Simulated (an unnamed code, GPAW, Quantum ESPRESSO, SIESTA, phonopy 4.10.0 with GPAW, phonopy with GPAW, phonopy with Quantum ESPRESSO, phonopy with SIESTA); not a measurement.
# CsLiMoO4 (F-43m): zone-centre modes from displaced atoms, part 2 of 3

Is this structure of CsLiMoO4 (F-43m) stable at the zone centre, and do the programs agree?

Quantum ESPRESSO 7.5; DFT LDA, plane waves, GBRV ultrasoft pseudopotentials (first level; the others are named where they enter).

So far, highest optical zone-centre mode (no LO-TO term) (cm⁻¹): step 5 (from forces to phonons, Quantum ESPRESSO LDA (own cell)) 975.

### 6. The level's own cell, GPAW LDA

A level has its own equilibrium cell, which is sought here; levels that aren't relaxed below take the first one's cell. Plane waves don't move with the atoms and converge with the cutoff; the PAW setups add fixed atomic parts.

This step: DFT LDA, scalar-relativistic, plane waves, GPAW PAW setups (GPAW 26.7.0).

The input, relax.py:

```python
import os
import numpy as np
from ase.io import read, write
from gpaw import GPAW, PW, FermiDirac
from ase.constraints import FixSymmetry
from ase.optimize import BFGS
from ase.filters import FrechetCellFilter

def calculator(label):
    return GPAW(mode=PW(850), xc='LDA', kpts={'size': (4, 4, 4), 'gamma': True}, occupations=FermiDirac(0.01),
                convergence={'forces': 1e-4, 'density': 1e-7}, maxiter=200, txt=label + '.txt')

atoms = read('POSCAR')
atoms.set_constraint(FixSymmetry(atoms, symprec=1e-3))
atoms.calc = calculator('relax')
opt = BFGS(FrechetCellFilter(atoms), trajectory='relax.traj')
if not opt.run(fmax=0.002, steps=80):
    raise RuntimeError('relaxation not converged')
print('cell', atoms.cell.cellpar().round(4), 'volume per atom', round(atoms.get_volume() / len(atoms), 4))
```

The input, POSCAR:

```
Cs Li Mo O 
 1.0000000000000000
     0.0000000000000000    4.1289728000000006    4.1289728000000006
     4.1289728000000006    0.0000000000000000    4.1289728000000006
     4.1289728000000006    4.1289728000000006    0.0000000000000000
 Cs  Li  Mo  O  
   1   1   1   4
Direct
  0.7500000000000000  0.7500000000000000  0.7500000000000001
  0.5000000000000000  0.5000000000000000  0.5000000000000000
  0.2500000000000000  0.2500000000000000  0.2500000000000000
  0.8817899750000001  0.3727366750000001  0.3727366750000000
  0.3727366749999999  0.3727366749999999  0.8817899750000001
  0.3727366750000001  0.8817899750000001  0.3727366750000000
  0.3727366750000000  0.3727366750000000  0.3727366750000001
```

Started as:

```bash
$ mpirun -n 4 gpaw python relax.py
```

The program printed:

```text
[clock times left out]
Step          Energy          fmax
BFGS:    0      -54.727268        1.051190
BFGS:    1      -54.767357        0.234842
BFGS:    2      -54.769338        0.034033
BFGS:    3      -54.769389        0.031240
BFGS:    4      -54.769876        0.042522
BFGS:    5      -54.770121        0.032976
BFGS:    6      -54.770196        0.008434
BFGS:    7      -54.770199        0.000884
cell [ 5.848  5.848  5.848 60.    60.    60.   ] volume per atom 20.2031
cell [ 5.848  5.848  5.848 60.    60.    60.   ] volume per atom 20.2031
cell [ 5.848  5.848  5.848 60.    60.    60.   ] volume per atom 20.2031
cell [ 5.848  5.848  5.848 60.    60.    60.   ] volume per atom 20.2031
```

Step by step:

| step | energy less that of the first step (eV) | largest force (eV/Å) | volume (Å³) |
| --- | --- | --- | --- |
| 1 | 0.0000 | 1.0512 | 140.78 |
| 2 | -0.0401 | 0.2350 | 140.59 |
| 3 | -0.0421 | 0.0044 | 140.56 |
| 4 | -0.0421 | 0.0026 | 140.59 |
| 5 | -0.0426 | 0.0425 | 141.01 |
| 6 | -0.0429 | 0.0329 | 141.29 |
| 7 | -0.0429 | 0.0084 | 141.43 |
| 8 | -0.0429 | 0.0009 | 141.42 |

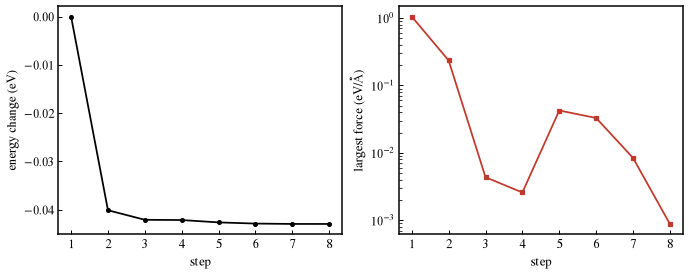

Energy and largest force along the relaxation.

```csv
"conventional cell, symmetrised",before,after,change
a (Å),8.258,8.270,+0.2 %
b (Å),8.258,8.270,+0.2 %
c (Å),8.258,8.270,+0.2 %
volume (Å³/atom),20.11,20.20,+0.5 %
```

The atoms that moved most (Å, as changes of fractional coordinates times the final cell):

```
atom      dx      dy      dz  length
  O7  -0.013  -0.013  -0.013   0.022
  O5   0.013   0.013  -0.013   0.022
  O4  -0.013   0.013   0.013   0.022
  O6   0.013  -0.013   0.013   0.022
```

The relaxed structure:

```xyz
7
Lattice="0.0000 4.1352 4.1352 4.1352 0.0000 4.1352 4.1352 4.1352 0.0000" Properties=species:S:1:pos:R:3 pbc="T T T"
Cs    6.2028    6.2028    6.2028
Li    4.1352    4.1352    4.1352
Mo    2.0676    2.0676    2.0676
O     3.0700    5.2003    5.2003
O     5.2003    5.2003    3.0700
O     5.2003    3.0700    5.2003
O     3.0700    3.0700    3.0700
```

Numbers from this step:

| Quantity | Value |
| --- | --- |
| volume per atom | 20.20 Å³ |

Its volume is 0.5 % above that of the first level. The cutoff is raised for this step, since the stress converges more slowly than the forces and a low one would shrink the cell.

### 7. Displaced cells, GPAW LDA (own cell)

The input, forces.py:

```python
import os
import numpy as np
from ase.io import read, write
from gpaw import GPAW, PW, FermiDirac
from glob import glob
from ase.parallel import parprint, world

def calculator(label):
    return GPAW(mode=PW(650), xc='LDA', kpts={'size': (4, 4, 4), 'gamma': True}, occupations=FermiDirac(0.01),
                convergence={'forces': 1e-4, 'density': 1e-7}, maxiter=200, txt=label + '.txt')

forces = []
for name in sorted(glob('POSCAR-*')):
    atoms = read(name, format='vasp')
    atoms.calc = calculator(name.replace('POSCAR', 'disp'))
    forces.append(atoms.get_forces())
    parprint(name, 'energy', round(atoms.get_potential_energy(), 6), 'eV  largest force', round(float(abs(forces[-1]).max()), 5), 'eV/A', flush=True)
if world.rank == 0:
    np.save('forces.npy', np.array(forces))
```

The input, POSCAR:

```
Cs Li Mo O 
 1.0000000000000000
     0.0000000000000000    4.1351887999999999    4.1351887999999972
     4.1351887999999981    0.0000000000000000    4.1351887999999981
     4.1351887999999981    4.1351888000000008    0.0000000000000000
 Cs  Li  Mo  O  
   1   1   1   4
Direct
  0.7499999999999999  0.7499999999999999  0.7500000000000001
  0.4999999999999999  0.5000000000000000  0.5000000000000000
  0.2499999999999999  0.2500000000000000  0.2500000000000000
  0.8863697000000000  0.3712100999999999  0.3712101000000001
  0.3712101000000000  0.3712101000000001  0.8863696999999999
  0.3712101000000000  0.8863697000000001  0.3712101000000000
  0.3712101000000000  0.3712101000000000  0.3712101000000000
```

The input, displace.py:

```python
import phonopy
from phonopy.interface.calculator import read_crystal_structure, write_supercells_with_displacements

cell, info = read_crystal_structure('POSCAR', interface_mode='vasp')
ph = phonopy.Phonopy(cell, supercell_matrix=[1, 1, 1], primitive_matrix='P')
ph.generate_displacements(distance=0.02)
write_supercells_with_displacements('vasp', ph.supercell, ph.supercells_with_displacements)
ph.save('phonopy_disp.yaml')
print(len(ph.supercells_with_displacements), 'displaced supercells of', len(ph.supercell), 'atoms')
```

Started as:

```bash
$ python displace.py
$ mpirun -n 4 gpaw python forces.py
```

The program printed:

```text
POSCAR-001 energy -54.627047 eV  largest force 0.01472 eV/A
POSCAR-002 energy -54.625753 eV  largest force 0.09794 eV/A
POSCAR-003 energy -54.614787 eV  largest force 0.87353 eV/A
POSCAR-004 energy -54.621378 eV  largest force 0.41452 eV/A
POSCAR-005 energy -54.621413 eV  largest force 0.39781 eV/A
```

Numbers from this step:

| Item | Value |
| --- | --- |
| net force left over, by displaced cell | 0, 0, 1.00e-5, 1.00e-5, 1.00e-5 eV/Å |

The largest force components lie between 0.015 and 0.87 eV/Å. The forces are taken at 650 eV, well under the cutoff of the relaxation, so they carry a larger basis error.

### 8. Force constants by phonopy, GPAW LDA (own cell)

The input, phonons.py:

```python
import numpy as np
import phonopy

ph = phonopy.load('phonopy_disp.yaml', produce_fc=False, is_nac=False)
f = np.load('forces.npy')
ph.forces = f - f.mean(axis=1, keepdims=True)
ph.produce_force_constants()
ph.symmetrize_force_constants()
ph.run_qpoints([[0, 0, 0]])
print('THz', np.round(ph.qpoints.frequencies[0], 3))
ph.set_irreps([0, 0, 0], degeneracy_tolerance=0.05)
ph.show_irreps()
```

Started as:

```bash
$ python phonons.py
```

The program printed:

```text
THz [-2.929 -2.929 -2.929 -0.     0.     0.     1.112  1.112  1.112  9.003
  9.003  9.851  9.851  9.851 15.813 15.813 15.813 26.353 26.353 26.353
 28.873]

-------------------------------
  Irreducible representations
-------------------------------
q-point: [0. 0. 0.]
Point group: -43m
Point group at q-point: -43m

Original rotation matrices:

     1         2         3         4         5         6
 --------  --------  --------  --------  --------  --------
  1  0  0   0  1  0   0  0  1  -1 -1 -1  -1 -1 -1   1  0  0
  0  1  0   0  0  1  -1 -1 -1   1  0  0   0  0  1  -1 -1 -1
  0  0  1  -1 -1 -1   1  0  0   0  1  0   0  1  0   0  0  1

     7         8         9        10        11        12
 --------  --------  --------  --------  --------  --------
  0  1  0   0  0  1  -1 -1 -1   1  0  0   0  1  0   0  0  1
  1  0  0   0  1  0   1  0  0   0  1  0   0  0  1  -1 -1 -1
 -1 -1 -1   1  0  0   0  0  1  -1 -1 -1   1  0  0   0  1  0

    13        14        15        16        17        18
 --------  --------  --------  --------  --------  --------
  1  0  0   0  1  0   0  0  1  -1 -1 -1   0  1  0   0  0  1
 -1 -1 -1   1  0  0   0  1  0   0  0  1  -1 -1 -1   1  0  0
  0  1  0   0  0  1  -1 -1 -1   1  0  0   0  0  1  -1 -1 -1

    19        20        21        22        23        24
 --------  --------  --------  --------  --------  --------
 -1 -1 -1   1  0  0   0  0  1  -1 -1 -1   1  0  0   0  1  0
  0  1  0   0  0  1   1  0  0   0  1  0   0  0  1  -1 -1 -1
  1  0  0   0  1  0   0  1  0   0  0  1  -1 -1 -1   1  0  0

Transformation matrix:

 0.000  0.500  0.500
-0.500 -0.500 -0.000
 0.500  0.000  0.500

Rotation matrices after transformation matrix:

     E        S4        C2        S4        C2        sgd
 --------  --------  --------  --------  --------  --------
  1  0  0   0  1  0  -1  0  0   0 -1  0   1  0  0   0  1  0
  0  1  0  -1  0  0   0 -1  0   1  0  0   0 -1  0   1  0  0
  0  0  1   0  0 -1   0  0  1   0  0 -1   0  0 -1   0  0  1

    C2        sgd       C3        sgd       C3        S4
 --------  --------  --------  --------  --------  --------
 -1  0  0   0 -1  0   0  0  1   0  0 -1   0  0  1   0  0 -1
  0  1  0  -1  0  0   1  0  0   0  1  0  -1  0  0   0 -1  0
  0  0 -1   0  0  1   0  1  0  -1  0  0   0 -1  0   1  0  0

    C3        sgd       C3        S4        C3        S4
 --------  --------  --------  --------  --------  --------
  0  0 -1   0  0  1   0  0 -1   0  0  1   0  1  0  -1  0  0
  1  0  0   0  1  0  -1  0  0   0 -1  0   0  0  1   0  0 -1
  0 -1  0   1  0  0   0  1  0  -1  0  0   1  0  0   0  1  0

    C3        sgd       C3        sgd       C3        S4
 --------  --------  --------  --------  --------  --------
  0 -1  0   1  0  0   0 -1  0   1  0  0   0  1  0  -1  0  0
  0  0  1   0  0 -1   0  0 -1   0  0  1   0  0 -1   0  0  1
 -1  0  0   0 -1  0   1  0  0   0  1  0  -1  0  0   0 -1  0

Character table:

  1 (  -2.929): T1
    ( 3,   0.0) ( 1,   0.0) ( 1, 180.0) ( 1,   0.0) ( 1, 180.0) ( 1, 180.0)
    ( 1, 180.0) ( 1, 180.0) ( 0,   0.0) ( 1, 180.0) ( 0,   0.0) ( 1,   0.0)
    ( 0,   0.0) ( 1, 180.0) ( 0,   0.0) ( 1,   0.0) ( 0,   0.0) ( 1,   0.0)
    ( 0,   0.0) ( 1, 180.0) ( 0,   0.0) ( 1, 180.0) ( 0,   0.0) ( 1,   0.0)

  4 (  -0.000): T2
    ( 3,   0.0) ( 1, 180.0) ( 1, 180.0) ( 1, 180.0) ( 1, 180.0) ( 1,   0.0)
    ( 1, 180.0) ( 1,   0.0) ( 0,   0.0) ( 1,   0.0) ( 0,   0.0) ( 1, 180.0)
    ( 0,   0.0) ( 1,   0.0) ( 0,   0.0) ( 1, 180.0) ( 0,   0.0) ( 1, 180.0)
    ( 0,   0.0) ( 1,   0.0) ( 0,   0.0) ( 1,   0.0) ( 0,   0.0) ( 1, 180.0)

  7 (   1.112): T2
    ( 3,   0.0) ( 1, 180.0) ( 1, 180.0) ( 1, 180.0) ( 1, 180.0) ( 1,   0.0)
    ( 1, 180.0) ( 1,   0.0) ( 0,   0.0) ( 1,   0.0) ( 0,   0.0) ( 1, 180.0)
    ( 0,   0.0) ( 1,   0.0) ( 0,   0.0) ( 1, 180.0) ( 0,   0.0) ( 1, 180.0)
    ( 0,   0.0) ( 1,   0.0) ( 0,   0.0) ( 1,   0.0) ( 0,   0.0) ( 1, 180.0)

 10 (   9.003): E
    ( 2,   0.0) ( 0,   0.0) ( 2,   0.0) ( 0,   0.0) ( 2,   0.0) ( 0,   0.0)
    ( 2,   0.0) ( 0,   0.0) ( 1, 180.0) ( 0,   0.0) ( 1, 180.0) ( 0,   0.0)
    ( 1, 180.0) ( 0,   0.0) ( 1, 180.0) ( 0,   0.0) ( 1, 180.0) ( 0,   0.0)
    ( 1, 180.0) ( 0,   0.0) ( 1, 180.0) ( 0,   0.0) ( 1, 180.0) ( 0,   0.0)

 12 (   9.851): T2
[...]
15 (  15.813): T2
[...]
18 (  26.353): T2
    ( 3,   0.0) ( 1, 180.0) ( 1, 180.0) ( 1, 180.0) ( 1, 180.0) ( 1,   0.0)
    ( 1, 180.0) ( 1,   0.0) ( 0,   0.0) ( 1,   0.0) ( 0,   0.0) ( 1, 180.0)
    ( 0,   0.0) ( 1,   0.0) ( 0,   0.0) ( 1, 180.0) ( 0,   0.0) ( 1, 180.0)
    ( 0,   0.0) ( 1,   0.0) ( 0,   0.0) ( 1,   0.0) ( 0,   0.0) ( 1, 180.0)

 21 (  28.873): A1
    ( 1,   0.0) ( 1,   0.0) ( 1,   0.0) ( 1,   0.0) ( 1,   0.0) ( 1,   0.0)
    ( 1,   0.0) ( 1,   0.0) ( 1,   0.0) ( 1,   0.0) ( 1,   0.0) ( 1,   0.0)
    ( 1,   0.0) ( 1,   0.0) ( 1,   0.0) ( 1,   0.0) ( 1,   0.0) ( 1,   0.0)
    ( 1,   0.0) ( 1,   0.0) ( 1,   0.0) ( 1,   0.0) ( 1,   0.0) ( 1,   0.0)
```

Worked out from the results:

```
highest optical zone-centre mode (no LO-TO term) : 963.1 cm⁻¹
lowest optical zone-centre mode                  : -97.72 cm⁻¹
```

No LO-TO term; unit eigenvectors of the mass-weighted matrix. Modes at Γ, with each element's share of the kinetic energy (negative means imaginary):

```csv
mode,frequency (cm⁻¹),symmetry,Cs %,Li %,Mo %,O %
1,-97.7,T1,0,0,0,100
2,-97.7,T1,0,0,0,100
3,-97.7,T1,0,0,0,100
4,0.0,T2,44,2,32,21
5,0.0,T2,44,2,32,21
6,0.0,T2,44,2,32,21
7,37.1,T2,56,1,23,20
8,37.1,T2,56,1,23,20
9,37.1,T2,56,1,23,20
10,300.3,E,0,0,0,100
11,300.3,E,0,0,0,100
12,328.6,T2,0,2,20,78
13,328.6,T2,0,2,20,78
14,328.6,T2,0,2,20,78
15,527.5,T2,0,93,7,0
16,527.5,T2,0,93,7,0
17,527.5,T2,0,93,7,0
18,879.0,T2,0,1,17,81
19,879.0,T2,0,1,17,81
20,879.0,T2,0,1,17,81
21,963.1,A1,0,0,0,100
```

The highest optical mode goes from 975 cm⁻¹ in the first level to 963 cm⁻¹, in a cell 0.5 % larger, which alone would push it that way.

### 9. Side by side: Quantum ESPRESSO LDA GBRV ultrasoft 45 (own cell) and GPAW LDA 650 (own cell)

Both runs label their modes, so like is set beside like.

Numbers from this step:

```yaml
root_mean_square_difference: 8.86 cm⁻¹
largest_difference: 17.67 cm⁻¹
```

The 12 of 18 modes that differ most. Frequencies side by side:

```csv
q (reciprocal lattice),mode,Quantum ESPRESSO LDA GBRV ultrasoft 45 (own cell) (cm⁻¹),GPAW LDA 650 (own cell) (cm⁻¹)
0 0 0,1,-99.05,-97.72
0 0 0,2,-99.05,-97.72
0 0 0,3,-99.05,-97.72
0 0 0,10,292.1,300.3
0 0 0,11,292.1,300.3
0 0 0,12,320.7,328.6
0 0 0,13,320.7,328.6
0 0 0,14,320.7,328.6
0 0 0,18,896.7,879
0 0 0,19,896.7,879
0 0 0,20,896.7,879
0 0 0,21,975.3,963.1
```

The largest difference on the solved modes is 17.7 cm⁻¹, 1.8 % of the first level's highest frequency, on a mode that goes from 897 to 879 cm⁻¹.

### 10. The level's own cell, SIESTA LDA DZP

A level has its own equilibrium cell, which is sought here; levels that aren't relaxed below take the first one's cell. Strictly confined atomic orbitals (DZP) keep the basis small; forces then carry an error of the basis and a ripple from the real-space grid.

This step: DFT LDA, numerical atomic orbitals (DZP), PseudoDojo norm-conserving pseudopotentials converted to PSML (SIESTA 5.4.2).

The input, relax.py:

```python
import os
import numpy as np
from ase.io import read, write
from ase.units import Rydberg
from ase.calculators.siesta import Siesta
from ase.calculators.siesta.parameters import Species
from ase.constraints import FixSymmetry
from ase.optimize import BFGS
from ase.filters import FrechetCellFilter

def calculator(label):
    return Siesta(label='siesta', directory=label, command='mpirun -n 4 siesta < PREFIX.fdf > PREFIX.out', xc='PW92', basis_set='DZP',
                  energy_shift=0.005 * Rydberg, mesh_cutoff=800 * Rydberg, spin='non-polarized', pseudo_path=os.path.abspath('pseudo'), symlink_pseudos=True,
                  species=[Species(symbol=e, basis_set='DZP', pseudopotential=e + '.psml') for e in ['Cs', 'Li', 'Mo', 'O']],
                  fdf_arguments={'kgrid.MonkhorstPack': ['4 0 0 0.0', '0 4 0 0.0', '0 0 4 0.0'], 'SCF.DM.Tolerance': 1e-6, 'MaxSCFIterations': 200, 'SCF.MustConverge': True,
                                 'ElectronicTemperature': '0.01 eV', 'SCF.Mixer.Weight': 0.2, 'SCF.Mixer.History': 8, 'Diag.ParallelOverK': True, 'PAO.Polarization.NonPerturbative': True,
                                 'Grid.CellSampling': ['0.5 0.5 0.0', '0.5 0.0 0.5', '0.0 0.5 0.5']})

atoms = read('POSCAR')
atoms.set_constraint(FixSymmetry(atoms, symprec=1e-3))
atoms.calc = calculator('relax')
opt = BFGS(FrechetCellFilter(atoms), trajectory='relax.traj')
if not opt.run(fmax=0.002, steps=80):
    raise RuntimeError('relaxation not converged')
print('cell', atoms.cell.cellpar().round(4), 'volume per atom', round(atoms.get_volume() / len(atoms), 4))
```

The input, POSCAR:

```
Cs Li Mo O 
 1.0000000000000000
     0.0000000000000000    4.1289728000000006    4.1289728000000006
     4.1289728000000006    0.0000000000000000    4.1289728000000006
     4.1289728000000006    4.1289728000000006    0.0000000000000000
 Cs  Li  Mo  O  
   1   1   1   4
Direct
  0.7500000000000000  0.7500000000000000  0.7500000000000001
  0.5000000000000000  0.5000000000000000  0.5000000000000000
  0.2500000000000000  0.2500000000000000  0.2500000000000000
  0.8817899750000001  0.3727366750000001  0.3727366750000000
  0.3727366749999999  0.3727366749999999  0.8817899750000001
  0.3727366750000001  0.8817899750000001  0.3727366750000000
  0.3727366750000000  0.3727366750000000  0.3727366750000001
```

Started as:

```bash
$ python relax.py
```

The program printed:

```text
[clock times left out]
Step          Energy          fmax
BFGS:    0    -4545.583707        1.384517
BFGS:    1    -4545.649371        0.163456
BFGS:    2    -4545.650789        0.073563
[...]
BFGS:    7    -4545.654347        0.010505
BFGS:    8    -4545.654355        0.000468
cell [ 5.8729  5.8729  5.8729 60.     60.     60.    ] volume per atom 20.462
```

The steps of the relaxation:

```
step  energy less that of the first step (eV)  largest force (eV/Å)  volume (Å³)
   1                                   0.0000                1.3846       140.78
   2                                  -0.0657                0.1651       141.16
   3                                  -0.0671                0.0091       141.28
   4                                  -0.0674                0.0350       141.37
   5                                  -0.0688                0.1099       141.97
   6                                  -0.0699                0.1155       142.66
   7                                  -0.0705                0.0571       143.18
   8                                  -0.0706                0.0106       143.27
   9                                  -0.0706                0.0009       143.23
```

```csv
"conventional cell, symmetrised",before,after,change
a (Å),8.258,8.306,+0.6 %
b (Å),8.258,8.306,+0.6 %
c (Å),8.258,8.306,+0.6 %
volume (Å³/atom),20.11,20.46,+1.7 %
```

The atoms that moved most (Å, as changes of fractional coordinates times the final cell):

```
atom      dx      dy      dz  length
  O7   0.010   0.010   0.010   0.017
  O4   0.010  -0.010  -0.010   0.017
  O5  -0.010  -0.010   0.010   0.017
  O6  -0.010   0.010  -0.010   0.017
```

Final coordinates:

```cif
data_structure
_symmetry_space_group_name_H-M 'P 1'
_symmetry_Int_Tables_number 1
_cell_length_a 5.8729
_cell_length_b 5.8729
_cell_length_c 5.8729
_cell_angle_alpha 60.000
_cell_angle_beta 60.000
_cell_angle_gamma 60.000
_cell_volume 143.23
loop_
_atom_site_label
_atom_site_type_symbol
_atom_site_fract_x
_atom_site_fract_y
_atom_site_fract_z
_atom_site_occupancy
Cs1 Cs 0.75000 0.75000 0.75000 1
Li2 Li 0.50000 0.50000 0.50000 1
Mo3 Mo 0.25000 0.25000 0.25000 1
O4 O 0.87833 0.37389 0.37389 1
O5 O 0.37389 0.37389 0.87833 1
O6 O 0.37389 0.87833 0.37389 1
O7 O 0.37389 0.37389 0.37389 1
```

Worked out from the results:

```
volume per atom : 20.46 Å³
```

Its volume is 1.7 % above that of the first level.

[end of part 2 of 3]

[Host names and launcher messages were left out of these logs when they were recorded.]

[Logs are printed without paths, hosts, clocks, repeated set-up lines and the standing remarks that a program may print on its own settings, such as how far it seeks lower states.]

[Hosts, paths, dates, database ids (printed as entryN), source tags and the programs' standing remarks are cut or masked in the printed files.]
